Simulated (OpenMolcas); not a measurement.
**Run report: Pr⁴⁺, multiconfigurational calculation**

- system: Pr⁴⁺, among 8 point charges of −1 e at 2.65 Å, cube (Oh), whose field is part of the energies.
- method: state-averaged CASSCF, active space 1 electron in the shell 4f, basis ANO-RCC-VDZP, DKH2 scalar Hamiltonian, spin-orbit coupling by RASSI with atomic mean-field integrals (OpenMolcas)

**Input file**
```
&GATEWAY
Coord
1

Pr 0.0 0.0 0.0
Basis=ANO-RCC-VDZP
Group=XYZ
NoMove
AngMom=0.0 0.0 0.0
AMFI
XField
4 Angstrom 0
1.529978 1.529978 1.529978 -1.000000
1.529978 1.529978 -1.529978 -1.000000
1.529978 -1.529978 1.529978 -1.000000
1.529978 -1.529978 -1.529978 -1.000000
&SEWARD
&RASSCF
FileOrb=start.orb
Symmetry=2
Spin=2
nActEl=1 0 0
Inactive=15 12
Ras2=0 7
CIRoot=7 7 1
SDav=7
CIMx=300
Iter=120 100
PrWF=0.3
OrbListing=Nothing
MaxOrb=0
>>> COPY $Project.JobIph JOB001
&RASSI
NrOfJobIphs=1 7
1 2 3 4 5 6 7
IphNames
JOB001
EJob
SpinOrbit
DIPRint=1.0
SOCoupling=1000.0
Subsets=2
Property=9
'ANGMOM' 1 'ANGMOM' 2 'ANGMOM' 3 'MLTPL  1' 1 'MLTPL  1' 2 'MLTPL  1' 3
'AMFI' 1 'AMFI' 2 'AMFI' 3
SOProperty=3
'ANGMOM' 1 'ANGMOM' 2 'ANGMOM' 3
```

The file start.orb holds starting orbitals from an earlier step. A driver script formed the levels outside the program, from RASSI's spin-orbit matrix and the active-space energies, averaged over the components of each term or state.

Hardware: 1 thread of AMD EPYC (Zen 5), 176 GiB of memory available, shared host.

Run as:
```bash
OMP_NUM_THREADS=1 MOLCAS_MEM=2252 MOLCAS_PROJECT=a pymolcas a.inp > a.log  # once for each step of the input, in one work folder
```

**The program's output (extracts)**
```
--- SEWARD ---
Basis set label: PR.ANO-RCC...7S6P4D2F1G.

      Electronic valence basis set:
      ------------------
      Associated Effective Charge  59.000000 au
      Associated Actual Charge     59.000000 au
      Nuclear Model: Point charge

      Shell  nPrim  nBasis  Cartesian Spherical Contaminant
         s      25       7        X
         p      22       6        X
         d      15       4                 X
         f      11       2                 X
         g       4       1                 X
                  Relativistic Douglas-Kroll-Hess integrals:
                    - DKH order of Hamiltonian: 2
                    - DKH order of Properties : 0
                  Atomic mean-field integrals
--- RASSCF ---
Wave function specifications:
      -----------------------------

      Number of closed shell electrons          54
      Number of electrons in active shells       1
      Max number of holes in RAS1 space          0
      Max nr of electrons in RAS3 space          0
      Number of inactive orbitals               27
      Number of active orbitals                  7
      Number of secondary orbitals              34
      Spin quantum number                      0.5
      State symmetry                             2
Orbital specifications:
      -----------------------

      Symmetry species                           1   2
                                                ag  au
      Frozen orbitals                            0   0
      Inactive orbitals                         15  12
      Active orbitals                            0   7
      RAS1 orbitals                              0   0
      RAS2 orbitals                              0   7
      RAS3 orbitals                              0   0
      Secondary orbitals                        21  13
      Deleted orbitals                           0   0
      Number of basis functions                 36  32
      Number of CSFs                             7
      Number of root(s) required                 7
      Iter CI   SX   CI       RASSCF       Energy    max ROT     max BLB   max BLB  Level Ln srch  Step   QN
          iter iter root      energy       change     param      element    value   shift minimum  type update
 Nr of preliminary CI iterations:   1
      Total energies have been shifted. Add                -9000.00 au
        1   1    6    0  -233.18783674    0.00E+00  -1.78E-01*  10  23 2 -4.51E-01*  0.00   0.00    SX    NO
        2   1    6    0  -233.48289546   -2.95E-01* -6.84E-02   14  27 1  8.96E-02*  0.11   0.00    SX    NO
        3   1    6    0  -233.49259632   -9.70E-03* -2.79E-02   10  23 2 -1.62E-02*  0.04   0.00    SX    NO
        4   1    5    0  -233.49348099   -8.85E-04* -1.17E-02   12  25 1  7.37E-03*  0.07   0.00    SX    NO
        5   1    5    0  -233.49360381   -1.23E-04*  8.58E-03   10  23 1 -2.56E-03*  0.06   0.67    QN   YES
        6   1    5    0  -233.49364180   -3.80E-05*  3.52E-03   13  26 1 -5.59E-04*  0.06   0.87    QN   YES
        7   1    5    0  -233.49364429   -2.49E-06* -9.63E-04   14  27 1  6.44E-04*  0.07   0.61    QN   YES
        8   1    4    0  -233.49364612   -1.83E-06*  3.49E-05   12  16 2 -5.88E-05   0.06   1.00    QN   YES
        9   1    4    0  -233.49364612   -7.55E-09   2.60E-05   12  16 2 -3.02E-05   0.06   1.77    QN   YES
      Convergence after  9 iterations
       10   1    4    0  -233.49364613   -2.47E-09   2.60E-05   11  21 2 -9.58E-07   0.06   1.77    QN   YES
      Natural orbitals and occupation numbers for root  1
      sym 2:   1.000000   0.000000   0.000000   0.000000   0.000000   0.000000   0.000000
      Natural orbitals and occupation numbers for root  2
      sym 2:  -0.000000   0.000000  -0.000000  -0.000000  -0.000000   0.000000   1.000000
      Natural orbitals and occupation numbers for root  3
      sym 2:  -0.000000   0.000000   0.000000   1.000000   0.000000   0.000000  -0.000000
::    RASSCF root number  1 Total energy:  -9233.49396815
::    RASSCF root number  2 Total energy:  -9233.49396815
::    RASSCF root number  3 Total energy:  -9233.49396815
::    RASSCF root number  4 Total energy:  -9233.49361431
::    RASSCF root number  5 Total energy:  -9233.49361431
::    RASSCF root number  6 Total energy:  -9233.49361431
::    RASSCF root number  7 Total energy:  -9233.49277551
--- RASSI ---
SPIN-FREE ENERGIES:
  (Shifted by EMIN (a.u.) =      -9233.4939681453)

 SF State       Relative EMIN(au)   Rel lowest level(eV)    D:o, cm**(-1)      L_eff

     1             0.0000000000        0.0000000000              0.0000         3.0
     2             0.0000000000        0.0000000000              0.0000         3.0
     3             0.0000000000        0.0000000000              0.0000         3.0
     4             0.0003538351        0.0096283448             77.6578         3.0
     5             0.0003538351        0.0096283448             77.6578         3.0
     6             0.0003538351        0.0096283448             77.6578         3.0
     7             0.0011926326        0.0324531852            261.7526         3.0
     Dipole printing threshold changed to   1.00000000E+00
Eigenvalues of complex Hamiltonian:
   -----------------------------------
  (Shifted by EMIN (a.u.) =      -9233.4939681453)

 SO State       Relative EMIN(au)   Rel lowest level(eV)    D:o, cm**(-1)     J-value

     1            -0.0080591610        0.0000000001              0.0000         2.2
     2            -0.0080591610        0.0000000001              0.0000         2.3
     3            -0.0080591610        0.0000000000              0.0000         1.6
     4            -0.0080591610        0.0000000000              0.0000         1.7
     5            -0.0074875615        0.0155540136            125.4516         2.0
     6            -0.0074875615        0.0155540136            125.4516         2.0
     7             0.0061355733        0.3862583953           3115.3841         2.8
     8             0.0061355733        0.3862583953           3115.3841         2.8
     9             0.0063686196        0.3925999084           3166.5318         2.9
    10             0.0063686196        0.3925999083           3166.5318         2.6
    11             0.0063686196        0.3925999083           3166.5318         2.6
    12             0.0063686196        0.3925999084           3166.5318         2.9
    13             0.0069872090        0.4094325852           3302.2965         2.8
    14             0.0069872090        0.4094325852           3302.2965         2.8
Weights of the five most important spin-orbit-free states for each spin-orbit state.

 SO State  Total energy (au)           Spin-free states, spin, and weights
 -------------------------------------------------------------------------------------------------------
    1        -0.008059       2 0.5  0.3174    3 0.5  0.2780    5 0.5  0.2205    4 0.5  0.0686    1 0.5  0.0587
    2        -0.008059       3 0.5  0.2994    2 0.5  0.2709    5 0.5  0.2110    1 0.5  0.0837    6 0.5  0.0829
    3        -0.008059       1 0.5  0.3478    4 0.5  0.1727    2 0.5  0.1586    6 0.5  0.1520    3 0.5  0.1477
    4        -0.008059       1 0.5  0.3818    6 0.5  0.1695    4 0.5  0.1679    3 0.5  0.1470    2 0.5  0.1252
    5        -0.007488       7 0.5  0.4003    4 0.5  0.1999    6 0.5  0.1999    5 0.5  0.1999    2 0.5  0.0000
    6        -0.007488       7 0.5  0.4003    4 0.5  0.1999    6 0.5  0.1999    5 0.5  0.1999    2 0.5  0.0000
    7         0.006136       1 0.5  0.3333    3 0.5  0.3333    2 0.5  0.3333    5 0.5  0.0000    6 0.5  0.0000
    8         0.006136       1 0.5  0.3333    2 0.5  0.3333    3 0.5  0.3333    6 0.5  0.0000    5 0.5  0.0000
    9         0.006369       6 0.5  0.3315    4 0.5  0.2862    1 0.5  0.1867    3 0.5  0.0960    2 0.5  0.0633
   10         0.006369       5 0.5  0.4141    2 0.5  0.1676    3 0.5  0.1451    4 0.5  0.1324    6 0.5  0.1075
   11         0.006369       5 0.5  0.3997    2 0.5  0.1674    4 0.5  0.1498    3 0.5  0.1346    6 0.5  0.1045
   12         0.006369       6 0.5  0.3285    4 0.5  0.3036    1 0.5  0.1974    3 0.5  0.0855    2 0.5  0.0630
```

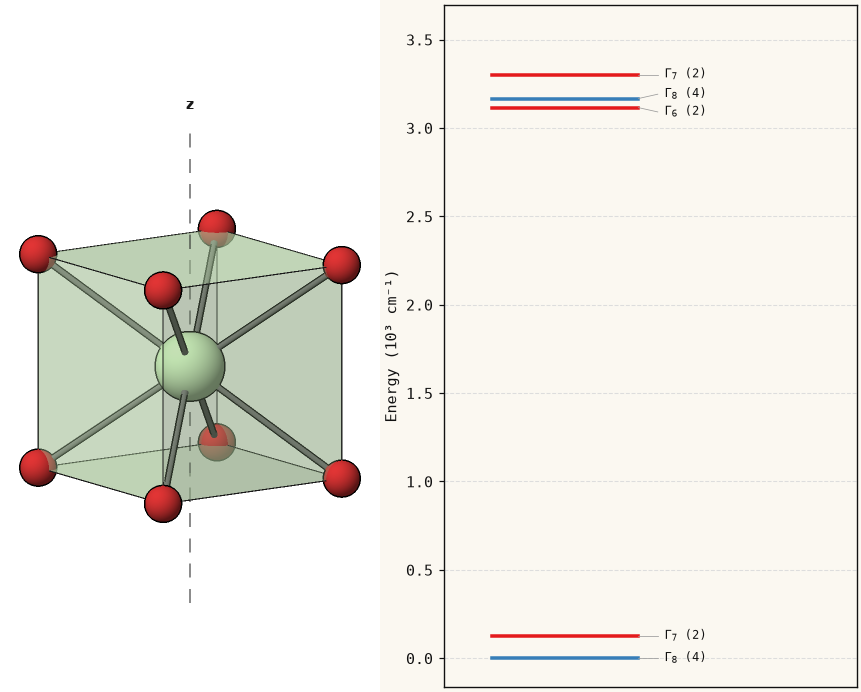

Pr⁴⁺ (4f) among 8 point charges of −1 e at 2.65 Å, arranged as: cube (Oh), with its levels. Labels give the representation in O, Td, D4 or D3 as the site allows (double group for half-integer spin) where it could be assigned and, in brackets, the degeneracy; spin-free states, where drawn, share the zero of the spin-orbit levels. The ground level is Γ₈, 4-fold degenerate, 100 % from states of spin multiplicity 2, effective J = 2.50, with |mJ| = 1/2 the largest share (50 %). The next level lies at 125 cm⁻¹ (Γ₇). The lowest J multiplet spreads over 125 cm⁻¹.

**Key numbers**

- outcome: converged
- energy of the lowest spin-free term: −9233.49397 hartree
- energy of the lowest spin-orbit level: −9233.50203 hartree
- largest spread among components of a term: 0.0 cm⁻¹
- wall time: 1.8 s

**Remarks**

Caveats: point charges have no covalency.
